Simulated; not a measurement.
# CH2B (doublet): CAM-B3LYP, wB97X-V, wB97M-V over a scan of the scale of all distances, cc-pVDZ

How well do these functionals follow the top wave-function level for CH2B (doublet) over a scan of the scale of all distances?

Method: cc-pVDZ, all electrons in the functionals; program: unnamed code, Gaussian basis.

Plan: CAM-B3LYP, wB97X-V, wB97M-V, at 0.878; 1.000; 1.119; 1.277; 1.481; 1.747; 2.039; 2.401.

18 further runs of the same task are left out: 1 for a known fault of the program, 1 for a mislabelled method, 13 that didn't finish, 3 set aside as unsound or not needed.

## 1. The system

The geometry derives from a PBE0/def2-TZVP stationary point (not a proven minimum). All distances are scaled together.

4 atoms, charge 0, spin multiplicity 2.

Atoms are counted from 1 here; the program's logs count them from 0.

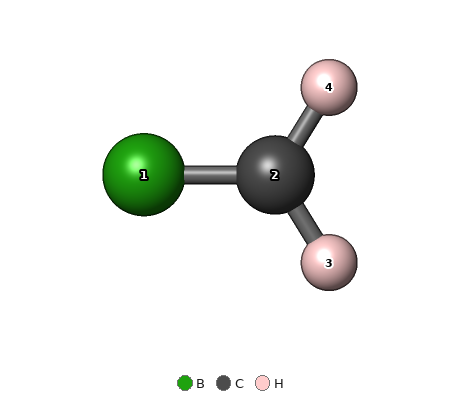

The structure; boron green, carbon dark grey, hydrogen pink; atoms are numbered from 1 in the order of the file.

No dispersion term is added; wB97X-V, wB97M-V hold VV10 nonlocal correlation.

The geometry shown and the zero of energy belong to the point 1.000. The yardstick, UCCSDT(Q), and other wave-function levels (R restricted, U unrestricted, valence and pair active spaces) come from earlier runs.

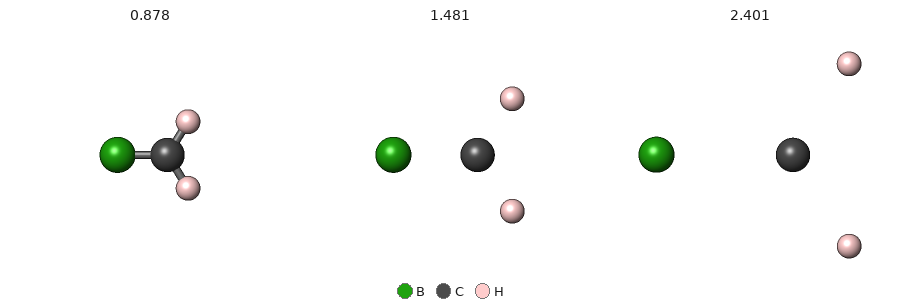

Three points of the scan; sticks are drawn by distance.

## 2. CAM-B3LYP, 0.878

The input, in.yaml:

```yaml
crystal:
  periodic: [false, false, false]
  atoms:
    - {symbol: B, position_ang: [0.000000, 0.000000, 0.725668]}
    - {symbol: C, position_ang: [0.000000, 0.000000, -0.487592]}
    - {symbol: H, position_ang: [0.000000, -0.812289, -0.986603]}
    - {symbol: H, position_ang: [0.000000, 0.812289, -0.986603]}
basis:
  gaussian: {orbitals: cc-pVDZ}
magnetization: {spin_polarized: true, initial_magnetization: 1}
hamiltonian: {xc: {name: CAM-B3LYP}}
```

Command:

```console
dft run in.yaml --threads 1 --pin off --events-out ev --progress --plain --max-ram 2393MiB
```

The log of the run (excerpt; [...] marks lines left out):

```text
Functional definition: CAM-B3LYP
  name "CAM-B3LYP"
  cite "Yanai, Tew & Handy, Chem. Phys. Lett. 393, 51 (2004) doi:10.1016/j.cplett.2004.06.011"
  cite "Iikura, Tsuneda, Yanai & Hirao, J. Chem. Phys. 115, 3540 (2001) doi:10.1063/1.1383587"
  cite "Becke, Phys. Rev. A 38, 3098 (1988) doi:10.1103/PhysRevA.38.3098"
  cite "Lee, Yang & Parr, Phys. Rev. B 37, 785 (1988) doi:10.1103/PhysRevB.37.785"
  cite "Vosko, Wilk & Nusair, Can. J. Phys. 58, 1200 (1980) doi:10.1139/p80-159"
[...]
  # Exact exchange under (alpha + beta erf(omega r))/r, Becke's under what is left of 1/r.
[...]
350 factors; integrals over basis functions are off by at most 6.2e-4 eV
134 factors; integrals over basis functions are off by at most 7.2e-6 eV
[...]
mean field -1738.32022102 eV, -63.8820898468 hartree, gradient 3.1e-5 eV, S^2 0.755815; 0 other end points of the search recorded, 0 dependent functions left out
reference -1738.32030328 eV, -63.8820928695 hartree; 7, 6 occupied and 31, 32 virtual orbitals, 350 factors
Total energy: -1738.32030328 eV, -63.8820928695 hartree
```

Run time: 0.84 s. Hardware: 1 thread of Arm Neoverse V1, shared host.

From the report: ⟨S²⟩ of the determinant 0.756 (pure doublet: 0.75).

## 3. CAM-B3LYP, 1.000

The input, in.yaml:

```yaml
crystal:
  periodic: [false, false, false]
  atoms:
    - {symbol: B, position_ang: [0.000000, 0.000000, 0.826501]}
    - {symbol: C, position_ang: [0.000000, 0.000000, -0.555344]}
    - {symbol: H, position_ang: [0.000000, -0.925158, -1.123694]}
    - {symbol: H, position_ang: [0.000000, 0.925158, -1.123694]}
basis:
  gaussian: {orbitals: cc-pVDZ}
magnetization: {spin_polarized: true, initial_magnetization: 1}
hamiltonian: {xc: {name: CAM-B3LYP}}
```

Same command.

The log of the run (excerpt; [...] marks lines left out):

```text
Functional definition: CAM-B3LYP
  name "CAM-B3LYP"
  cite "Yanai, Tew & Handy, Chem. Phys. Lett. 393, 51 (2004) doi:10.1016/j.cplett.2004.06.011"
  cite "Iikura, Tsuneda, Yanai & Hirao, J. Chem. Phys. 115, 3540 (2001) doi:10.1063/1.1383587"
  cite "Becke, Phys. Rev. A 38, 3098 (1988) doi:10.1103/PhysRevA.38.3098"
  cite "Lee, Yang & Parr, Phys. Rev. B 37, 785 (1988) doi:10.1103/PhysRevB.37.785"
[...]
350 factors; integrals over basis functions are off by at most 9.2e-4 eV
134 factors; integrals over basis functions are off by at most 7.8e-6 eV
[...]
mean field -1740.26254628 eV, -63.9534689836 hartree, gradient 2.9e-5 eV, S^2 0.761958; 1 other end points of the search recorded, 0 dependent functions left out
reference -1740.26263102 eV, -63.9534720977 hartree; 7, 6 occupied and 31, 32 virtual orbitals, 350 factors
Total energy: -1740.26263102 eV, -63.9534720977 hartree
```

It took 0.93 s on 1 thread of Arm Neoverse V1, shared host.

From the report: ⟨S²⟩ of the determinant 0.762 (pure doublet: 0.75).

## 4. CAM-B3LYP, 1.119

The input, in.yaml:

```yaml
crystal:
  periodic: [false, false, false]
  atoms:
    - {symbol: B, position_ang: [0.000000, 0.000000, 0.924855]}
    - {symbol: C, position_ang: [0.000000, 0.000000, -0.621430]}
    - {symbol: H, position_ang: [0.000000, -1.035252, -1.257414]}
    - {symbol: H, position_ang: [0.000000, 1.035252, -1.257414]}
basis:
  gaussian: {orbitals: cc-pVDZ}
magnetization: {spin_polarized: true, initial_magnetization: 1}
hamiltonian: {xc: {name: CAM-B3LYP}}
```

The command is unchanged.

The log of the run (excerpt; [...] marks lines left out):

```text
Functional definition: CAM-B3LYP
  name "CAM-B3LYP"
  cite "Yanai, Tew & Handy, Chem. Phys. Lett. 393, 51 (2004) doi:10.1016/j.cplett.2004.06.011"
  cite "Iikura, Tsuneda, Yanai & Hirao, J. Chem. Phys. 115, 3540 (2001) doi:10.1063/1.1383587"
  cite "Becke, Phys. Rev. A 38, 3098 (1988) doi:10.1103/PhysRevA.38.3098"
  cite "Lee, Yang & Parr, Phys. Rev. B 37, 785 (1988) doi:10.1103/PhysRevB.37.785"
[...]
352 factors; integrals over basis functions are off by at most 1.5e-3 eV
134 factors; integrals over basis functions are off by at most 8.3e-6 eV
[...]
mean field -1739.36251428 eV, -63.9203934176 hartree, gradient 5.8e-6 eV, S^2 0.781894; 4 other end points of the search recorded, 0 dependent functions left out
reference -1739.36260051 eV, -63.9203965864 hartree; 7, 6 occupied and 31, 32 virtual orbitals, 352 factors
Total energy: -1739.36260051 eV, -63.9203965864 hartree
```

Run time: 2.2 s. Hardware: 1 thread of Arm Neoverse V1, shared host.

From the report: ⟨S²⟩ of the determinant 0.782 (pure doublet: 0.75).

From 1.000: +0.900 eV.

## 5. CAM-B3LYP, 1.277

The input, in.yaml:

```yaml
crystal:
  periodic: [false, false, false]
  atoms:
    - {symbol: B, position_ang: [0.000000, 0.000000, 1.055442]}
    - {symbol: C, position_ang: [0.000000, 0.000000, -0.709174]}
    - {symbol: H, position_ang: [0.000000, -1.181427, -1.434957]}
    - {symbol: H, position_ang: [0.000000, 1.181427, -1.434957]}
basis:
  gaussian: {orbitals: cc-pVDZ}
magnetization: {spin_polarized: true, initial_magnetization: 1}
hamiltonian: {xc: {name: CAM-B3LYP}}
```

The command is unchanged.

The log of the run (excerpt; [...] marks lines left out):

```text
Functional definition: CAM-B3LYP
  name "CAM-B3LYP"
  cite "Yanai, Tew & Handy, Chem. Phys. Lett. 393, 51 (2004) doi:10.1016/j.cplett.2004.06.011"
  cite "Iikura, Tsuneda, Yanai & Hirao, J. Chem. Phys. 115, 3540 (2001) doi:10.1063/1.1383587"
  cite "Becke, Phys. Rev. A 38, 3098 (1988) doi:10.1103/PhysRevA.38.3098"
  cite "Lee, Yang & Parr, Phys. Rev. B 37, 785 (1988) doi:10.1103/PhysRevB.37.785"
[...]
354 factors; integrals over basis functions are off by at most 9.7e-4 eV
134 factors; integrals over basis functions are off by at most 9.2e-6 eV
[...]
mean field -1737.39740755 eV, -63.8481770772 hartree, gradient 4.5e-6 eV, S^2 0.756212; 2 other end points of the search recorded, 0 dependent functions left out
reference -1737.39749511 eV, -63.8481802950 hartree; 7, 6 occupied and 31, 32 virtual orbitals, 354 factors
Total energy: -1737.39749511 eV, -63.8481802950 hartree
```

Wall time 1.1 s (1 thread of Arm Neoverse V1, shared host).

From the report: ⟨S²⟩ of the determinant 0.756 (pure doublet: 0.75).

From 1.000: +2.865 eV.

## 6. CAM-B3LYP, 1.481

The input, in.yaml:

```yaml
crystal:
  periodic: [false, false, false]
  atoms:
    - {symbol: B, position_ang: [0.000000, 0.000000, 1.224048]}
    - {symbol: C, position_ang: [0.000000, 0.000000, -0.822464]}
    - {symbol: H, position_ang: [0.000000, -1.370159, -1.664191]}
    - {symbol: H, position_ang: [0.000000, 1.370159, -1.664191]}
basis:
  gaussian: {orbitals: cc-pVDZ}
magnetization: {spin_polarized: true, initial_magnetization: 1}
hamiltonian: {xc: {name: CAM-B3LYP}}
```

Launched as before.

The log of the run (excerpt; [...] marks lines left out):

```text
Functional definition: CAM-B3LYP
  name "CAM-B3LYP"
  cite "Yanai, Tew & Handy, Chem. Phys. Lett. 393, 51 (2004) doi:10.1016/j.cplett.2004.06.011"
  cite "Iikura, Tsuneda, Yanai & Hirao, J. Chem. Phys. 115, 3540 (2001) doi:10.1063/1.1383587"
  cite "Becke, Phys. Rev. A 38, 3098 (1988) doi:10.1103/PhysRevA.38.3098"
  cite "Lee, Yang & Parr, Phys. Rev. B 37, 785 (1988) doi:10.1103/PhysRevB.37.785"
[...]
358 factors; integrals over basis functions are off by at most 1.3e-3 eV
134 factors; integrals over basis functions are off by at most 1.8e-5 eV
[...]
mean field -1734.21409294 eV, -63.7311924229 hartree, gradient 3.3e-5 eV, S^2 0.765348; 2 other end points of the search recorded, 0 dependent functions left out
reference -1734.21419041 eV, -63.7311960050 hartree; 7, 6 occupied and 31, 32 virtual orbitals, 358 factors
Total energy: -1734.21419041 eV, -63.7311960050 hartree
```

Wall time 1.1 s (1 thread of Arm Neoverse V1, shared host).

From the report: ⟨S²⟩ of the determinant 0.765 (pure doublet: 0.75).

From 1.000: +6.048 eV.

## 7. CAM-B3LYP, 1.747

The input, in.yaml:

```yaml
crystal:
  periodic: [false, false, false]
  atoms:
    - {symbol: B, position_ang: [0.000000, 0.000000, 1.443897]}
    - {symbol: C, position_ang: [0.000000, 0.000000, -0.970186]}
    - {symbol: H, position_ang: [0.000000, -1.616251, -1.963093]}
    - {symbol: H, position_ang: [0.000000, 1.616251, -1.963093]}
basis:
  gaussian: {orbitals: cc-pVDZ}
magnetization: {spin_polarized: true, initial_magnetization: 1}
hamiltonian: {xc: {name: CAM-B3LYP}}
```

The command is unchanged.

The log of the run (excerpt; [...] marks lines left out):

```text
Functional definition: CAM-B3LYP
  name "CAM-B3LYP"
  cite "Yanai, Tew & Handy, Chem. Phys. Lett. 393, 51 (2004) doi:10.1016/j.cplett.2004.06.011"
  cite "Iikura, Tsuneda, Yanai & Hirao, J. Chem. Phys. 115, 3540 (2001) doi:10.1063/1.1383587"
  cite "Becke, Phys. Rev. A 38, 3098 (1988) doi:10.1103/PhysRevA.38.3098"
  cite "Lee, Yang & Parr, Phys. Rev. B 37, 785 (1988) doi:10.1103/PhysRevB.37.785"
[...]
356 factors; integrals over basis functions are off by at most 1.1e-3 eV
134 factors; integrals over basis functions are off by at most 2.1e-5 eV
[...]
mean field -1730.53324384 eV, -63.5959237136 hartree, gradient 1.7e-5 eV, S^2 1.226255; 3 other end points of the search recorded, 0 dependent functions left out
reference -1730.53336213 eV, -63.5959280607 hartree; 7, 6 occupied and 31, 32 virtual orbitals, 356 factors
Total energy: -1730.53336213 eV, -63.5959280607 hartree
```

Run time: 1.5 s. Hardware: 1 thread of Arm Neoverse V1, shared host.

From the report: ⟨S²⟩ of the determinant 1.226 (pure doublet: 0.75).

From 1.000: +9.729 eV.

## 8. CAM-B3LYP, 2.039

The input, in.yaml:

```yaml
crystal:
  periodic: [false, false, false]
  atoms:
    - {symbol: B, position_ang: [0.000000, 0.000000, 1.685236]}
    - {symbol: C, position_ang: [0.000000, 0.000000, -1.132346]}
    - {symbol: H, position_ang: [0.000000, -1.886397, -2.291212]}
    - {symbol: H, position_ang: [0.000000, 1.886397, -2.291212]}
basis:
  gaussian: {orbitals: cc-pVDZ}
magnetization: {spin_polarized: true, initial_magnetization: 1}
hamiltonian: {xc: {name: CAM-B3LYP}}
```

The command is unchanged.

The log of the run (excerpt; [...] marks lines left out):

```text
Functional definition: CAM-B3LYP
  name "CAM-B3LYP"
  cite "Yanai, Tew & Handy, Chem. Phys. Lett. 393, 51 (2004) doi:10.1016/j.cplett.2004.06.011"
  cite "Iikura, Tsuneda, Yanai & Hirao, J. Chem. Phys. 115, 3540 (2001) doi:10.1063/1.1383587"
  cite "Becke, Phys. Rev. A 38, 3098 (1988) doi:10.1103/PhysRevA.38.3098"
  cite "Lee, Yang & Parr, Phys. Rev. B 37, 785 (1988) doi:10.1103/PhysRevB.37.785"
[...]
350 factors; integrals over basis functions are off by at most 1.0e-3 eV
134 factors; integrals over basis functions are off by at most 3.1e-5 eV
[...]
mean field -1728.45476974 eV, -63.5195411994 hartree, gradient 3.7e-6 eV, S^2 2.159087; 14 other end points of the search recorded, 0 dependent functions left out
reference -1728.45489942 eV, -63.5195459649 hartree; 7, 6 occupied and 31, 32 virtual orbitals, 350 factors
Total energy: -1728.45489942 eV, -63.5195459649 hartree
```

Run time: 8 s. Hardware: 1 thread of Arm Neoverse V1, shared host.

From the report: ⟨S²⟩ of the determinant 2.159 (pure doublet: 0.75). The determinant is far from a pure spin state, so its energy mixes those of several spin states (harmless only where they are near-degenerate, as at dissociation).

From 1.000: +11.808 eV.

## 9. CAM-B3LYP, 2.401

The input, in.yaml:

```yaml
crystal:
  periodic: [false, false, false]
  atoms:
    - {symbol: B, position_ang: [0.000000, 0.000000, 1.984429]}
    - {symbol: C, position_ang: [0.000000, 0.000000, -1.333381]}
    - {symbol: H, position_ang: [0.000000, -2.221304, -2.697989]}
    - {symbol: H, position_ang: [0.000000, 2.221304, -2.697989]}
basis:
  gaussian: {orbitals: cc-pVDZ}
magnetization: {spin_polarized: true, initial_magnetization: 1}
hamiltonian: {xc: {name: CAM-B3LYP}}
```

The command is unchanged.

The log of the run (excerpt; [...] marks lines left out):

```text
Functional definition: CAM-B3LYP
  name "CAM-B3LYP"
  cite "Yanai, Tew & Handy, Chem. Phys. Lett. 393, 51 (2004) doi:10.1016/j.cplett.2004.06.011"
  cite "Iikura, Tsuneda, Yanai & Hirao, J. Chem. Phys. 115, 3540 (2001) doi:10.1063/1.1383587"
  cite "Becke, Phys. Rev. A 38, 3098 (1988) doi:10.1103/PhysRevA.38.3098"
  cite "Lee, Yang & Parr, Phys. Rev. B 37, 785 (1988) doi:10.1103/PhysRevB.37.785"
[...]
354 factors; integrals over basis functions are off by at most 4.2e-4 eV
134 factors; integrals over basis functions are off by at most 3.7e-5 eV
[...]
mean field -1727.47840342 eV, -63.4836603989 hartree, gradient 2.9e-6 eV, S^2 2.555517; 17 other end points of the search recorded, 0 dependent functions left out
reference -1727.47854612 eV, -63.4836656429 hartree; 7, 6 occupied and 31, 32 virtual orbitals, 354 factors
Total energy: -1727.47854612 eV, -63.4836656429 hartree
```

It took 11 s on 1 thread of Arm Neoverse V1, shared host.

From the report: ⟨S²⟩ of the determinant 2.556 (pure doublet: 0.75). The determinant is far from a pure spin state, so its energy mixes those of several spin states (harmless only where they are near-degenerate, as at dissociation).

From 1.000: +12.784 eV.

## 10. wB97X-V, 0.878

The input, in.yaml:

```yaml
crystal:
  periodic: [false, false, false]
  atoms:
    - {symbol: B, position_ang: [0.000000, 0.000000, 0.725668]}
    - {symbol: C, position_ang: [0.000000, 0.000000, -0.487592]}
    - {symbol: H, position_ang: [0.000000, -0.812289, -0.986603]}
    - {symbol: H, position_ang: [0.000000, 0.812289, -0.986603]}
basis:
  gaussian: {orbitals: cc-pVDZ}
magnetization: {spin_polarized: true, initial_magnetization: 1}
hamiltonian: {xc: {name: wB97X-V}}
```

Launched as before.

The log of the run (excerpt; [...] marks lines left out):

```text
Functional definition: wB97X-V
  name "wB97X-V"
  cite "Mardirossian & Head-Gordon, Phys. Chem. Chem. Phys. 16, 9904 (2014) doi:10.1039/C3CP54374A"
  cite "Becke, J. Chem. Phys. 107, 8554 (1997) doi:10.1063/1.475007"
  cite "Vydrov & Van Voorhis, J. Chem. Phys. 133, 244103 (2010) doi:10.1063/1.3521275"
[...]
      + integral(e_c_pw_opposite_spin*poly(b97_u_opposite, cos0, cos1)) + vv10(b, c)
350 factors; integrals over basis functions are off by at most 6.2e-4 eV
125 factors; integrals over basis functions are off by at most 5.2e-6 eV
[...]
mean field -1738.84448329 eV, -63.9013561297 hartree, gradient 6.7e-5 eV, S^2 0.755482; 0 other end points of the search recorded, 0 dependent functions left out
reference -1738.84448269 eV, -63.9013561076 hartree; 7, 6 occupied and 31, 32 virtual orbitals, 350 factors
Total energy: -1738.84448269 eV, -63.9013561076 hartree
```

Wall time 2.8 s (1 thread of Arm Neoverse V1, shared host).

From the report: ⟨S²⟩ of the determinant 0.755 (pure doublet: 0.75).

## 11. wB97X-V, 1.000

The input, in.yaml:

```yaml
crystal:
  periodic: [false, false, false]
  atoms:
    - {symbol: B, position_ang: [0.000000, 0.000000, 0.826501]}
    - {symbol: C, position_ang: [0.000000, 0.000000, -0.555344]}
    - {symbol: H, position_ang: [0.000000, -0.925158, -1.123694]}
    - {symbol: H, position_ang: [0.000000, 0.925158, -1.123694]}
basis:
  gaussian: {orbitals: cc-pVDZ}
magnetization: {spin_polarized: true, initial_magnetization: 1}
hamiltonian: {xc: {name: wB97X-V}}
```

The command is unchanged.

The log of the run (excerpt; [...] marks lines left out):

```text
Functional definition: wB97X-V
  name "wB97X-V"
  cite "Mardirossian & Head-Gordon, Phys. Chem. Chem. Phys. 16, 9904 (2014) doi:10.1039/C3CP54374A"
  cite "Becke, J. Chem. Phys. 107, 8554 (1997) doi:10.1063/1.475007"
  cite "Vydrov & Van Voorhis, J. Chem. Phys. 133, 244103 (2010) doi:10.1063/1.3521275"
[...]
      + integral(e_c_pw_opposite_spin*poly(b97_u_opposite, cos0, cos1)) + vv10(b, c)
350 factors; integrals over basis functions are off by at most 9.2e-4 eV
125 factors; integrals over basis functions are off by at most 4.4e-6 eV
[...]
mean field -1740.88946079 eV, -63.9765076666 hartree, gradient 3.2e-5 eV, S^2 0.760660; 1 other end points of the search recorded, 0 dependent functions left out
reference -1740.88946012 eV, -63.9765076422 hartree; 7, 6 occupied and 31, 32 virtual orbitals, 350 factors
Total energy: -1740.88946012 eV, -63.9765076422 hartree
```

Wall time 2.7 s (1 thread of Arm Neoverse V1, shared host).

From the report: ⟨S²⟩ of the determinant 0.761 (pure doublet: 0.75).

## 12. wB97X-V, 1.119

The input, in.yaml:

```yaml
crystal:
  periodic: [false, false, false]
  atoms:
    - {symbol: B, position_ang: [0.000000, 0.000000, 0.924855]}
    - {symbol: C, position_ang: [0.000000, 0.000000, -0.621430]}
    - {symbol: H, position_ang: [0.000000, -1.035252, -1.257414]}
    - {symbol: H, position_ang: [0.000000, 1.035252, -1.257414]}
basis:
  gaussian: {orbitals: cc-pVDZ}
magnetization: {spin_polarized: true, initial_magnetization: 1}
hamiltonian: {xc: {name: wB97X-V}}
```

Launched as before.

The log of the run (excerpt; [...] marks lines left out):

```text
Functional definition: wB97X-V
  name "wB97X-V"
  cite "Mardirossian & Head-Gordon, Phys. Chem. Chem. Phys. 16, 9904 (2014) doi:10.1039/C3CP54374A"
  cite "Becke, J. Chem. Phys. 107, 8554 (1997) doi:10.1063/1.475007"
  cite "Vydrov & Van Voorhis, J. Chem. Phys. 133, 244103 (2010) doi:10.1063/1.3521275"
[...]
      + integral(e_c_pw_opposite_spin*poly(b97_u_opposite, cos0, cos1)) + vv10(b, c)
352 factors; integrals over basis functions are off by at most 1.5e-3 eV
125 factors; integrals over basis functions are off by at most 5.1e-6 eV
[...]
mean field -1740.04324786 eV, -63.9454099150 hartree, gradient 1.1e-5 eV, S^2 0.775601; 1 other end points of the search recorded, 0 dependent functions left out
reference -1740.04324715 eV, -63.9454098891 hartree; 7, 6 occupied and 31, 32 virtual orbitals, 352 factors
Total energy: -1740.04324715 eV, -63.9454098891 hartree
```

Run time: 7 s. Hardware: 1 thread of Arm Neoverse V1, shared host.

From the report: ⟨S²⟩ of the determinant 0.776 (pure doublet: 0.75).

From 1.000: +0.846 eV.

## 13. wB97X-V, 1.277

The input, in.yaml:

```yaml
crystal:
  periodic: [false, false, false]
  atoms:
    - {symbol: B, position_ang: [0.000000, 0.000000, 1.055442]}
    - {symbol: C, position_ang: [0.000000, 0.000000, -0.709174]}
    - {symbol: H, position_ang: [0.000000, -1.181427, -1.434957]}
    - {symbol: H, position_ang: [0.000000, 1.181427, -1.434957]}
basis:
  gaussian: {orbitals: cc-pVDZ}
magnetization: {spin_polarized: true, initial_magnetization: 1}
hamiltonian: {xc: {name: wB97X-V}}
```

The command is unchanged.

The log of the run (excerpt; [...] marks lines left out):

```text
Functional definition: wB97X-V
  name "wB97X-V"
  cite "Mardirossian & Head-Gordon, Phys. Chem. Chem. Phys. 16, 9904 (2014) doi:10.1039/C3CP54374A"
  cite "Becke, J. Chem. Phys. 107, 8554 (1997) doi:10.1063/1.475007"
  cite "Vydrov & Van Voorhis, J. Chem. Phys. 133, 244103 (2010) doi:10.1063/1.3521275"
[...]
      + integral(e_c_pw_opposite_spin*poly(b97_u_opposite, cos0, cos1)) + vv10(b, c)
354 factors; integrals over basis functions are off by at most 9.7e-4 eV
125 factors; integrals over basis functions are off by at most 1.5e-5 eV
[...]
mean field -1738.14076761 eV, -63.8754950555 hartree, gradient 2.3e-5 eV, S^2 0.755090; 2 other end points of the search recorded, 0 dependent functions left out
reference -1738.14076649 eV, -63.8754950144 hartree; 7, 6 occupied and 31, 32 virtual orbitals, 354 factors
Total energy: -1738.14076649 eV, -63.8754950144 hartree
```

Run time: 3.1 s. Hardware: 1 thread of Arm Neoverse V1, shared host.

From the report: ⟨S²⟩ of the determinant 0.755 (pure doublet: 0.75).

From 1.000: +2.749 eV.

## 14. wB97X-V, 1.481

The input, in.yaml:

```yaml
crystal:
  periodic: [false, false, false]
  atoms:
    - {symbol: B, position_ang: [0.000000, 0.000000, 1.224048]}
    - {symbol: C, position_ang: [0.000000, 0.000000, -0.822464]}
    - {symbol: H, position_ang: [0.000000, -1.370159, -1.664191]}
    - {symbol: H, position_ang: [0.000000, 1.370159, -1.664191]}
basis:
  gaussian: {orbitals: cc-pVDZ}
magnetization: {spin_polarized: true, initial_magnetization: 1}
hamiltonian: {xc: {name: wB97X-V}}
```

The command is unchanged.

The log of the run (excerpt; [...] marks lines left out):

```text
Functional definition: wB97X-V
  name "wB97X-V"
  cite "Mardirossian & Head-Gordon, Phys. Chem. Chem. Phys. 16, 9904 (2014) doi:10.1039/C3CP54374A"
  cite "Becke, J. Chem. Phys. 107, 8554 (1997) doi:10.1063/1.475007"
  cite "Vydrov & Van Voorhis, J. Chem. Phys. 133, 244103 (2010) doi:10.1063/1.3521275"
[...]
      + integral(e_c_pw_opposite_spin*poly(b97_u_opposite, cos0, cos1)) + vv10(b, c)
358 factors; integrals over basis functions are off by at most 1.3e-3 eV
125 factors; integrals over basis functions are off by at most 2.2e-5 eV
[...]
mean field -1734.91450168 eV, -63.7569319696 hartree, gradient 2.5e-5 eV, S^2 0.762819; 2 other end points of the search recorded, 0 dependent functions left out
reference -1734.91450049 eV, -63.7569319256 hartree; 7, 6 occupied and 31, 32 virtual orbitals, 358 factors
Total energy: -1734.91450049 eV, -63.7569319256 hartree
```

It took 3.2 s on 1 thread of Arm Neoverse V1, shared host.

From the report: ⟨S²⟩ of the determinant 0.763 (pure doublet: 0.75).

From 1.000: +5.975 eV.

[end of part 1 of 3]
